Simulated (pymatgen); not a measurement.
# VCl₂O seen with X-rays and with neutrons

VCl₂O (space group Imm2, No. 44), a = 3.503 Å, b = 13.173 Å and c = 3.740 Å (computed by DFT). Both patterns were computed from this one structure by kinematic theory, for Cu Kα₁ radiation (1.5406 Å) and neutrons of 1 Å (nuclear scattering alone). The axis Q = 4π sin θ/λ doesn’t depend on the wavelength, so lines of the same planes stand at the same place.

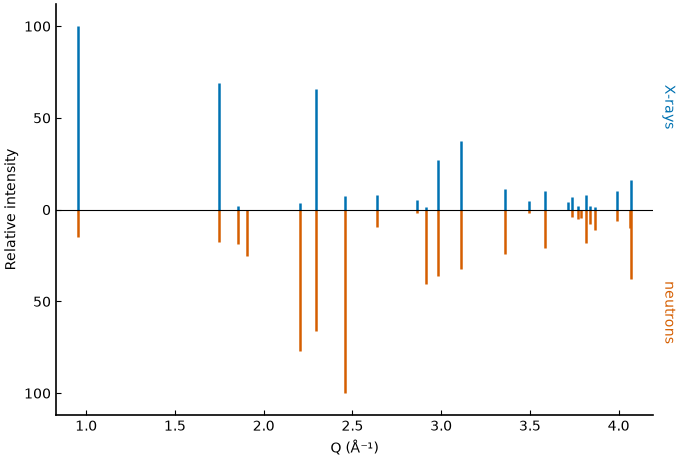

In the range that both cover, (020) (d = 6.586 Å) is the strongest line with X-rays and (101) (d = 2.557 Å) with neutrons. (101) goes from 7 % with X-rays to 100 % with neutrons. (020) goes from 100 % with X-rays to 15 % with neutrons. X-rays scatter from electrons, so V with 23 of them outweighs O with 8, and the atoms' scattering falls off towards high Q. Neutrons scatter from nuclei, without such a fall-off, and with scattering lengths that have nothing to do with the number of electrons: −0.4 fm for V, 9.6 fm for Cl and 5.8 fm for O. The negative sign of V means a phase opposite to that of the other nuclei. The X-ray pattern was computed with the atoms at rest, the neutron pattern with B factors of 1.0 to 1.2 Å². Both patterns are scaled to their strongest line in the range shown, and some weak lines are left out. The run says nothing on whether this crystal structure is the stable one.

Run times and hardware (pymatgen, VCl2O), all on 1 thread of Arm Neoverse V2, shared host:

| run | wall time |
| --- | --- |
| X-ray powder pattern | 1.2 s |
| neutron powder pattern | 1.2 s |
